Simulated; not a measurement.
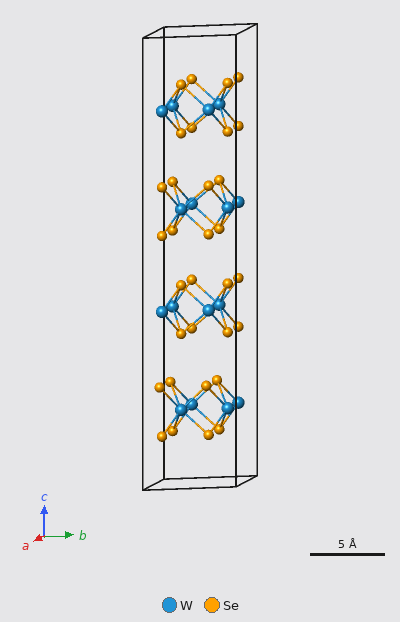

The structure as given in the input (ball-and-stick view of the 2 × 2 repeat of the cell, with the vacuum cut short, seen slightly off an axis). An atom can appear more than once, as a periodic image. Near neighbours in the periodic cell (some may lie outside the picture): W has 6 Se at 2.39 to 2.76 Å; Se has 3 W at 2.39 to 2.76 Å.

Single-point calculation, with input and output: WSe$_{2}$

The run: single-point calculation of WSe$_{2}$ (P1, 12 atoms in the cell). Method and program: DFT r2SCAN, scalar-relativistic, plane waves, PAW, no spin polarisation.

The structure derives from a Materials Project entry. It belongs to a series of runs on one base structure; here: atom 7 moved 0.30 A.

Input:
```yaml
crystal:
  lattice:
    - [3.3145950641, 0.0, 0.0]
    - [-1.657297532, 2.8705235287, 0.0]
    - [0.0, 0.0, 36.5370027128]
  atoms:
    - { symbol: W, position: [0.6750992166, 0.3394315546, 0.9062637314] }
    - { symbol: W, position: [0.6750992166, 0.3394315546, 0.2812823752] }
    - { symbol: W, position: [0.3417658833, 0.6727648879, 0.7186952972] }
    - { symbol: W, position: [0.3417658833, 0.6727648879, 0.093713941] }
    - { symbol: Se, position: [0.3417658833, 0.6727648879, 0.9517423017] }
    - { symbol: Se, position: [0.3417658833, 0.6727648879, 0.3267353755] }
    - { symbol: Se, position: [0.5739086173, 0.2662528994, 0.7643146584] }
    - { symbol: Se, position: [0.6750992166, 0.3394315546, 0.1391928812] }
    - { symbol: Se, position: [0.3417658833, 0.6727648879, 0.8607847912] }
    - { symbol: Se, position: [0.3417658833, 0.6727648879, 0.2357969801] }
    - { symbol: Se, position: [0.6750992166, 0.3394315546, 0.6732422969] }
    - { symbol: Se, position: [0.6750992166, 0.3394315546, 0.0482353707] }
basis:
  ecutwfc: 500
kpoints:
  mp_grid: { grid: [12, 12, 1] }
hamiltonian:
  xc: r2scan
scf:
  occupations: { method: gaussian, width: 0.05 }
output:
  forces: true
  stress: true
  eigenvalues: true
  write_density: true
  write_potential: true
  elf: true
  volumetric_format: npy
```

Machine: 2 threads of Oxide Virtual Turin-like (Zen 5), 32 GiB of memory available, shared host.

Run as:
```bash
dft run input.yaml --threads 2 --pin off --max-ram 5120MiB --backend cpu --events-out ev --progress --plain --runs-dir out
```

Output:
```
Engine: dft, x86_64-unknown-linux-gnu
Pseudopotentials: kind: paw
Pseudopotential: W, paw, valence charge 14, recommended cutoff 500 eV (meta_gga), W.paw
Pseudopotential: Se, paw, valence charge 16, recommended cutoff 500 eV (meta_gga), Se.paw
Functional definition: r2SCAN
  parameter k0 = 0.174
  parameter k1 = 0.065
  parameter a1 = 4.9479
  exchange = r2scan_x(k0 = k0, k1 = k1, a1 = a1)
  correlation = r2scan_c
Crystal: 12 atoms, lattice volume = 347.636 Å³
Basis set: ecut = 500 eV, 8689 PW (Γ), exchange–correlation on 100×100×1080 points (64 copies of the dense FFT grid, shifted against one another)
Bands: 111, of which v1, the nominal top of the filled ones, is band 92 counted from 1 (91 counted from 0)
Symmetry: 1 space group operations
Space group: P1 (ITA 1), of the structure as read, at distance tolerance 7.0e-5 Å
k-points: 74 of 144 (time reversal used)
Non-local potential: W, projectors of the file, l = 0: 3, l = 1: 2, l = 2: 2, l = 3: 1
Non-local potential: Se, projectors of the file, l = 0: 2, l = 1: 2, l = 2: 3, l = 3: 1
PAW form: soft (Blöchl's): semilocal exchange-correlation on the pseudo side does not see the compensation charge
PAW frozen core: W, regenerated for the run's functional (the file was generated under x = pbe(κ = 0.804, μ = 0.2195149727645171), c = pbe(β = 0.06672455060314922))
PAW frozen core: Se, regenerated for the run's functional (the file was generated under x = pbe(κ = 0.804, μ = 0.2195149727645171), c = pbe(β = 0.06672455060314922))
PAW one-centre angular grid: W, 590 points (default); XC on 160 Gauss nodes
PAW one-centre angular grid: Se, 590 points (default); XC on 160 Gauss nodes
Initial density: superposition of atomic densities (neutral atoms: chi_scale 0, normalization atom), corrected by the library's trained network
Initial wavefunctions: pseudopotential atomic-orbital guess
Functional: x = r2scan, c = r2scan; τ floored in thin density (d = 2e-4 eV/Å³)
SCF iter   1: F=—  HF=-85420.898472 eV  |F-HF|=—  |Δ(HF+E_count)|=         —  Δρ=4.79e-3  dr2=7.35e-2  dr2_τ=1.77e-1  ethr=1.77e-3  ⟨swp⟩=7.0  Hψ=30499  notcnv=0  defer=59
preconditioner: auto → Resta (q_TF=auto, 2.454 Å⁻¹)  ε∞=4.4  [insulator: Δε(μ)=1.294 eV  Ē_g=9.187 eV  σ=0.050 eV  W_gap=1.00  n_scr=106 (ndim 8)  ℏωp=16.9 eV  f_vac=0.306  D(μ)=0.00/eV (n_scr^D=0)  ε∞_Penn≈4.4  vacuum switching on, ρ_ref=6.1e-3 e/Å³]
SCF iter   2: F=—  HF=-85421.130041 eV  |F-HF|=—  |Δ(HF+E_count)|=   2.32e-1  Δρ=3.13e-3  dr2=1.71e-2  dr2_τ=2.22e-3  ethr=3.99e-5  ⟨swp⟩=3.0  Hψ=17815  notcnv=0  defer=954
SCF iter   3: F=—  HF=-85421.143942 eV  |F-HF|=—  |Δ(HF+E_count)|=   1.39e-2  Δρ=1.67e-3  dr2=5.68e-3  dr2_τ=3.75e-4  ethr=9.30e-6  ⟨swp⟩=2.0  Hψ=9331  notcnv=0  defer=954
SCF iter   4: F=—  HF=-85421.149954 eV  |F-HF|=—  |Δ(HF+E_count)|=   6.01e-3  Δρ=4.01e-4  dr2=2.58e-3  dr2_τ=8.04e-5  ethr=3.09e-6  ⟨swp⟩=2.2  Hψ=13731  notcnv=0  defer=954
SCF iter   5: F=—  HF=-85421.149756 eV  |F-HF|=—  |Δ(HF+E_count)|=   1.98e-4  Δρ=1.51e-4  dr2=1.83e-4  dr2_τ=1.09e-5  ethr=1.40e-6  ⟨swp⟩=2.2  Hψ=13812  notcnv=0  defer=954
SCF iter   6: F=—  HF=-85421.149773 eV  |F-HF|=—  |Δ(HF+E_count)|=   1.71e-5  Δρ=5.60e-5  dr2=1.33e-5  dr2_τ=1.44e-6  ethr=9.95e-8  ⟨swp⟩=3.0  Hψ=10151  notcnv=0  defer=954
SCF iter   7: F=—  HF=-85421.149904 eV  |F-HF|=—  |Δ(HF+E_count)|=   1.30e-4  Δρ=2.10e-5  dr2=3.27e-6  dr2_τ=8.15e-8  ethr=7.24e-9  ⟨swp⟩=3.2  Hψ=16572  notcnv=0  defer=954
SCF iter   8: F=—  HF=-85421.149907 eV  |F-HF|=—  |Δ(HF+E_count)|=   3.63e-6  Δρ=7.47e-6  dr2=1.22e-6  dr2_τ=1.53e-8  ethr=1.78e-9  ⟨swp⟩=2.5  Hψ=10017  notcnv=0  defer=954
SCF iter   9: F=—  HF=-85421.149908 eV  |F-HF|=—  |Δ(HF+E_count)|=   3.07e-7  Δρ=4.26e-6  dr2=2.87e-7  dr2_τ=4.86e-9  ethr=6.64e-10  ⟨swp⟩=2.1  Hψ=9387  notcnv=0  defer=954
SCF iter  10: F=-85421.149908 eV  HF=-85421.149908 eV  |F-HF|=5.62e-9  |Δ(HF+E_count)|=   1.10e-7  Δρ=1.60e-6  dr2=3.69e-8  dr2_τ=5.84e-10  ethr=5.43e-11  ⟨swp⟩=18.5  Hψ=64758  notcnv=0
SCF 1 converged in 10 iterations: F = -85421.149908 eV  dr2 = 3.69e-8
  greatest PAW one-centre occupation: 1.000 electrons in one spin orbital (limit 2), on the Se atom at site 6 (counted from 0), in its partial waves of l = 2
```

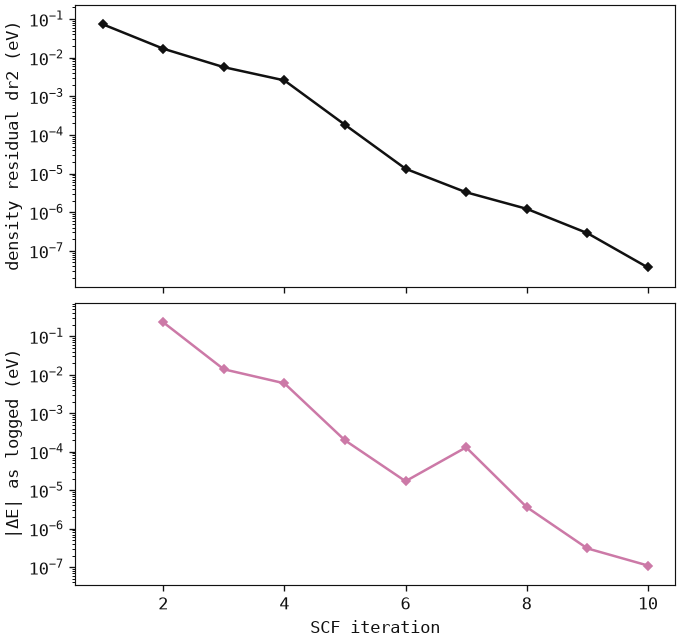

Convergence of the self-consistent field: density residual dr2 and size of the energy change against the SCF iteration. The residual falls at every step.

```
WARN: The output density's exchange-correlation potential varies sharply where the density is thin. Do not read a vacuum level from v_tot or v_xc, or from such a field of the output density. On a cell that repeats whose density bears no net charge and no dipole along the vacuum's axis use v_es (v_loc + v_h of the components); under efield.dipole_correction with no amplitude use v_es + v_field, which holds any external_charges[].barrier, or the levels of the report's work_function block, which leave it out; under a non-zero efield.amplitude the vacuum is tilted and has no level; on a cell that repeats and bears such a dipole with no correction it is tilted too, and efield.dipole_correction with no amplitude gives each side of its ramp a level where efield: is served; in a cell that repeats whose density bears a net charge (total_charge, or a fill off its count) it is curved and has none; of a slab under crystal.periodic whose density bears no net charge use v_es, which has a level on each side, short of where the two are joined; of another it falls or rises all the way out and has none; of a slab beside external_charges read slab_vacuum_level instead, which it has where they leave it neutral. The grid or the basis barely resolves most such structure, and the values can differ between equally converged runs; as a rule a tighter scf.convergence.dr2_threshold does not remove it. Where the density itself ripples (under the LDA too) a higher basis.ecutwfc lessens it. The files hold the spikes' plane waves up to the density's cutoff. Files: v_tot_of_output_density and the like, and their columns of v_z.tsv (output.write_potential); v_xc_of_output_density and the like, and their columns of v_comp_z.tsv (output.write_potential_components). Measured: with its Gaussian average of σ = 0.25 Å subtracted twice, the exchange-correlation potential is over 0.1 eV at 2151 of the grid points where the equally averaged density (valence and model cores) is under 1e-3 e/Å³, and 1.65 eV at the most among them, at an averaged density of 5.7e-8 e/Å³. The input density's (outcome.potential() and, of a run that writes arrays, v_tot and v_xc) is over 0.1 eV, so measured, at 499 points of its own thin density, 0.220 eV at the most. See output.write_potential in the manual, Limitations
SCF converged after 10 iterations
Free energy (F): -85421.149908 eV
Harris-Foulkes:  -85421.149908 eV  (|F-HF|=5.62e-9)
Internal energy: -85421.149908 eV  (E = F + TS)
E sigma→0 (E₀):  -85421.149908 eV
Fermi energy:    7.979150 eV
--- Per-component energies (eV) ---
  E_band       = -4515.783287
  E_kinetic    = 2759.753373
  E_local      = -158791.430968  (includes V_loc(G=0)·N_el)
  E_nonlocal   = -4752.931327
  E_hartree    = 78472.231736
  E_xc         = -1785.036040
  E_vxc        = -1889.247578  (∫ρ·V_xc dr)
  E_paw        = -49775.022819  (= ΣΔE_a)
  E_vpaw       = 1118.226905  (= ΣTr[D̂ρ^β])
  E_aug_tail   = -0.001918  (compensation charges beyond the density's cutoff)
  E_vtau       = 95.431551  (kinetic-family band-sum trace: ∫τ·v_τ [+ j·A + Jᵃ·Aᵃ] dr)
  E_ewald      = 48467.758013
  E_core_change = -16.469957  (= ΣΔE_core)
  E_smearing   = -0.000000  (= −TS)
  E_closure    = 0.000000  (closes the sum)
  Σ components = -85421.149908   (vs F -85421.149908, Δ=0.00e0)
--- Forces (eV/Å), atoms counted from 1 ---
  atom   1  W     -0.00334259    -0.00385685    -0.00099144
  atom   2  W     -0.00000018    -0.00000075     0.00068740
  atom   3  W     -1.55540922    -1.91315750    -0.71474780
  atom   4  W     -0.00000446    -0.00000165     0.00046916
  atom   5  Se     0.00038537     0.00051021     0.00193587
  atom   6  Se     0.00000001     0.00000018     0.00037134
  atom   7  Se     1.39381566     1.85571012     0.74002833
  atom   8  Se     0.00000130     0.00000111     0.00235055
  atom   9  Se    -0.00519294    -0.00659123     0.00004413
  atom  10  Se    -0.00000006     0.00000037    -0.00021073
  atom  11  Se     0.16974398     0.06738249    -0.02817332
  atom  12  Se     0.00000649     0.00000580    -0.00178546
  max |Σ_I F_I| component: 2.19e-5 eV/Å
--- Stress (GPa, compression-positive) ---
       -0.089328      -0.338712       0.919339
       -0.338712       0.541630       1.348031
        0.919339       1.348031       0.612855
  P = ⅓ Tr σ = 0.3551 GPa (3.551 kbar)
--- Band table (eV; the first three rows and the last of 74) ---
  k-point 0: bands = ["-68.8207", "-68.8198", "-68.8177", "-68.8043", "-41.3053", "-41.2988", "-41.2853", "-41.2852", "-41.2845", "-41.2844", "-41.2842", "-41.2842", "-41.2834", "-41.2834", "-41.2803", "-41.2803", "-41.2777", "-41.2777", "-41.2702", "-41.2693", "-41.2656", "-41.2592", "-41.2532", "-41.2531", "-41.2520", "-41.2520", "-41.2517", "-41.2516", "-41.2505", "-41.2505", "-41.2478", "-41.2478", "-41.2433", "-41.2433", "-41.2420", "-41.2407", "-41.2389", "-41.2377", "-41.2362", "-41.2350", "-41.2332", "-41.2316", "-41.2275", "-41.2205", "-32.4507", "-32.4459", "-32.4450", "-32.4426", "-32.3440", "-32.3395", "-32.3392", "-32.3385", "-32.3385", "-32.3365", "-32.3365", "-32.3151", "-8.3398", "-8.3105", "-8.2742", "-8.2454", "-7.0146", "-6.9610", "-6.8985", "-6.8498", "0.3976", "0.5607", "0.7707", "0.9491", "4.1199", "4.3635", "4.5496", "4.5496", "4.5528", "4.5529", "4.5559", "4.5559", "4.6364", "4.7621", "5.1153", "5.1631", "5.5926", "5.7137", "5.7137", "5.7228", "5.7228", "5.7311", "5.7311", "6.3411", "6.6011", "6.8907", "7.1401", "7.2791", "9.2126", "9.9541", "10.1735", "10.1737", "10.1822", "10.1826", "10.1924", "10.1925", "10.3279", "10.3279", "10.3646", "10.3647", "10.3962", "10.3963", "10.6212", "10.9423", "12.0913", "12.3078", "12.3928"]
  k-point 1: bands = ["-68.8200", "-68.8192", "-68.8170", "-68.8036", "-41.3051", "-41.2988", "-41.2852", "-41.2850", "-41.2845", "-41.2842", "-41.2841", "-41.2838", "-41.2835", "-41.2831", "-41.2802", "-41.2799", "-41.2778", "-41.2774", "-41.2700", "-41.2691", "-41.2657", "-41.2592", "-41.2532", "-41.2531", "-41.2520", "-41.2520", "-41.2518", "-41.2516", "-41.2507", "-41.2505", "-41.2479", "-41.2479", "-41.2435", "-41.2434", "-41.2419", "-41.2408", "-41.2387", "-41.2375", "-41.2360", "-41.2349", "-41.2330", "-41.2317", "-41.2274", "-41.2203", "-32.4473", "-32.4426", "-32.4417", "-32.4393", "-32.3592", "-32.3553", "-32.3544", "-32.3523", "-32.3429", "-32.3422", "-32.3402", "-32.3196", "-8.2326", "-8.2028", "-8.1666", "-8.1385", "-6.9610", "-6.9097", "-6.8488", "-6.8005", "0.5332", "0.6964", "0.9062", "1.0840", "3.9569", "4.2003", "4.2356", "4.2411", "4.2454", "4.4312", "4.6025", "4.6496", "4.6541", "4.6581", "4.7502", "4.9771", "5.4322", "5.5336", "5.5439", "5.5533", "5.7112", "5.7933", "6.0053", "6.1834", "6.5839", "6.8316", "7.0299", "7.1447", "9.3536", "9.6753", "9.9463", "9.9731", "9.9930", "10.0091", "10.0472", "10.0835", "10.1815", "10.2200", "10.2614", "10.3570", "10.3776", "10.3904", "10.4955", "10.8104", "12.3331", "12.6254", "12.9119"]
  k-point 2: bands = ["-68.8181", "-68.8172", "-68.8151", "-68.8017", "-41.3045", "-41.2987", "-41.2850", "-41.2847", "-41.2841", "-41.2839", "-41.2836", "-41.2833", "-41.2830", "-41.2823", "-41.2802", "-41.2791", "-41.2778", "-41.2766", "-41.2697", "-41.2685", "-41.2658", "-41.2593", "-41.2534", "-41.2533", "-41.2524", "-41.2522", "-41.2521", "-41.2517", "-41.2512", "-41.2506", "-41.2482", "-41.2480", "-41.2439", "-41.2435", "-41.2417", "-41.2410", "-41.2383", "-41.2372", "-41.2356", "-41.2344", "-41.2326", "-41.2318", "-41.2270", "-41.2200", "-32.4382", "-32.4335", "-32.4326", "-32.4301", "-32.4020", "-32.3983", "-32.3974", "-32.3954", "-32.3529", "-32.3521", "-32.3501", "-32.3303", "-7.9255", "-7.8945", "-7.8581", "-7.8321", "-6.8085", "-6.7638", "-6.7069", "-6.6599", "0.9115", "1.0741", "1.2815", "1.4552", "3.4526", "3.4730", "3.4841", "3.4960", "3.6735", "3.8112", "4.0650", "4.2632", "4.8717", "4.9254", "4.9332", "4.9407", "5.1108", "5.1234", "5.1348", "5.2914", "5.5260", "5.6760", "5.8422", "5.9955", "6.4620", "6.5683", "6.6705", "6.7372", "9.1955", "9.3128", "9.4417", "9.5550", "9.7069", "9.8360", "9.8683", "9.9143", "9.9523", "9.9604", "10.0302", "10.2783", "10.7594", "10.7954", "10.8288", "10.8644", "12.7508", "13.1091", "13.7809"]
  k-point 73: bands = ["-68.8103", "-68.8094", "-68.8073", "-68.7939", "-41.3036", "-41.2967", "-41.2856", "-41.2845", "-41.2842", "-41.2831", "-41.2805", "-41.2805", "-41.2800", "-41.2794", "-41.2789", "-41.2777", "-41.2756", "-41.2731", "-41.2697", "-41.2662", "-41.2653", "-41.2596", "-41.2546", "-41.2540", "-41.2538", "-41.2533", "-41.2528", "-41.2527", "-41.2521", "-41.2509", "-41.2495", "-41.2486", "-41.2452", "-41.2439", "-41.2422", "-41.2402", "-41.2368", "-41.2356", "-41.2338", "-41.2327", "-41.2326", "-41.2310", "-41.2252", "-41.2183", "-32.5714", "-32.5712", "-32.5704", "-32.5683", "-32.4007", "-32.3959", "-32.3950", "-32.3935", "-32.3927", "-32.3925", "-32.3907", "-32.3757", "-6.2879", "-6.2703", "-6.2515", "-6.2197", "-6.0483", "-6.0046", "-5.9849", "-5.9692", "0.4597", "0.4927", "0.5419", "0.5853", "1.7809", "1.8111", "1.8548", "1.8998", "2.5684", "2.6855", "2.7987", "2.8854", "3.8932", "3.9097", "3.9255", "3.9830", "4.7594", "4.8208", "4.8588", "4.8871", "5.5484", "5.9600", "6.0009", "6.0374", "6.0400", "6.0700", "6.0945", "6.6836", "9.5188", "9.5923", "9.6006", "9.6083", "9.9084", "9.9631", "10.0209", "10.0611", "10.5519", "10.8769", "11.1160", "11.4320", "11.6236", "11.7284", "11.7423", "11.8349", "11.9003", "11.9449", "12.0790"]
```

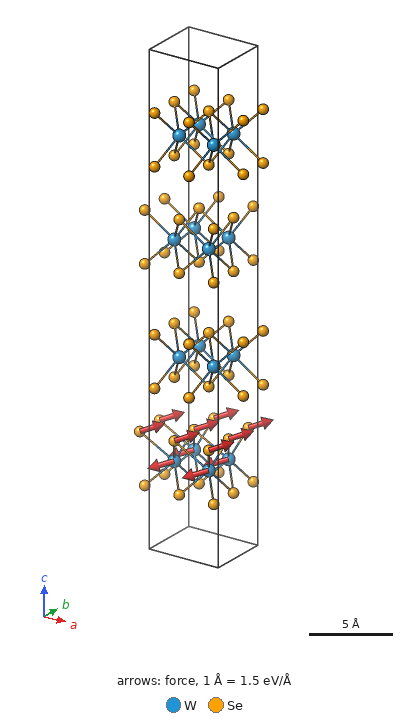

Forces on the atoms as red arrows (ball-and-stick view of the 2 × 2 repeat of the cell, with the vacuum cut short, seen slightly off an axis; bonded neighbours outside the cell are drawn too); the smallest are left out. The largest act on W3 (2.57 eV/Å); Se7 (2.44 eV/Å). Atoms are counted from 1 in the order of the input and aren't labelled in the picture. The geometry is not a stationary point of this energy.

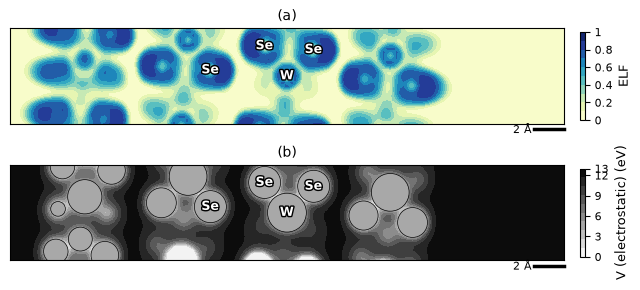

(a) electron localisation function; (b) electrostatic potential (local pseudopotential plus Hartree) felt by an electron on the (111) plane of the conventional cell. Grey discs, where drawn, cover atomic cores. The section cuts through W and Se sites. W–Se (2.53 Å): the ELF is about 0.55 at the midpoint. The strong features right at W lie inside the PAW spheres (semicore, d or f shells) and say nothing about bonding. Outside the cores the potential energy rises away from the atoms and is highest about 2.7 Å from the nearest atoms; outside the discs it spans about 12 eV, and its zero is arbitrary. The fields are those of the smooth PAW valence density.

Summary:

```tsv
quantity	value
outcome	converged
space group (tolerance 0.01 Å)	P1 (1)
electrons treated	184
free energy	−85421.1499 eV
Fermi energy	7.979 eV
gap on the k-point mesh	1.40 eV
pressure	0.36 GPa
largest force (length of the vector)	2.567 eV/Å
wall time	4.2 min (CPU time 8.2 min)
peak memory	2.9 GiB
```

Remarks:

Warnings of the run: the exchange-correlation potential is rough where the density is thin. Spin–orbit coupling is left out, which matters for W.
